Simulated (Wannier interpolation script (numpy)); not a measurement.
# Spin Hall conductivity of Rh as the cell is strained

Rhodium (Rh), cubic, space group Fm3̄m (No. 225), with a = 3.796 Å. The sum runs over 144 × 144 × 144 k-points of a Wannier model, built from a PBE run with spin–orbit coupling in Quantum ESPRESSO on 6 × 6 × 6 points, with Fermi occupations at 300 K. σ^z_xy is the flow along x of spin along z, driven by a field along y. Values are in (ħ/e) S/cm and double in the other common unit, ħ/2e. The other runs stretch or squeeze this cell along z and keep its volume.

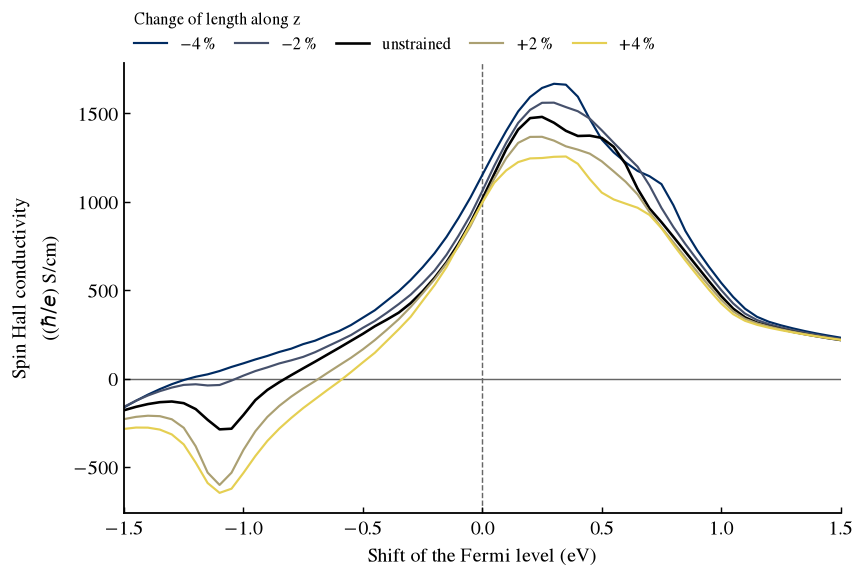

| change of length along z | spin Hall conductivity σ^z_xy at the Fermi level ((ħ/e) S/cm) |
| --- | --- |
| −4 % | 1150 |
| −2 % | 1060 |
| unstrained | 1020 |
| +2 % | 997 |
| +4 % | 995 |

At the Fermi level the spin Hall conductivity σ^z_xy falls steadily from 1150 to 995 (ħ/e) S/cm as the cell goes from squeezed to stretched along z. Each curve has its own Fermi level as zero. The sums over the strained cells run over 114 × 114 × 114 points. Only the intrinsic part is computed, which comes from the bands of the perfect crystal; scattering at impurities adds to it in experiment.

Wall times in the study that this comes from, which may hold more runs than are used here (PBE, spin-orbit, Rh, 1 atom, cutoff 1020.4 eV), on shared hosts:

| program | run | k-mesh | hardware | runs | wall time |
| --- | --- | --- | --- | --- | --- |
| Quantum ESPRESSO's pw.x | SCF | 9×9×9 | 4 MPI ranks of Arm Neoverse V2 | 5 | 6.8 to 14 s each |
| Quantum ESPRESSO's pw.x | states at fixed density | 6×6×6 | 4 MPI ranks of Arm Neoverse V2 | 5 | 49 to 54 s each |
| Wannier interpolation script | sums over meshes up to 144×144×144 | 6×6×6 | 4 threads of Arm Neoverse V2 | 1 | 27 s |
| Wannier interpolation script | sums over meshes up to 114×114×114 | 6×6×6 | 4 threads of Arm Neoverse V2 | 4 | 29 to 30 s each |

Each time is that of one step. Some steps read the files of earlier runs, which need not all be listed here.
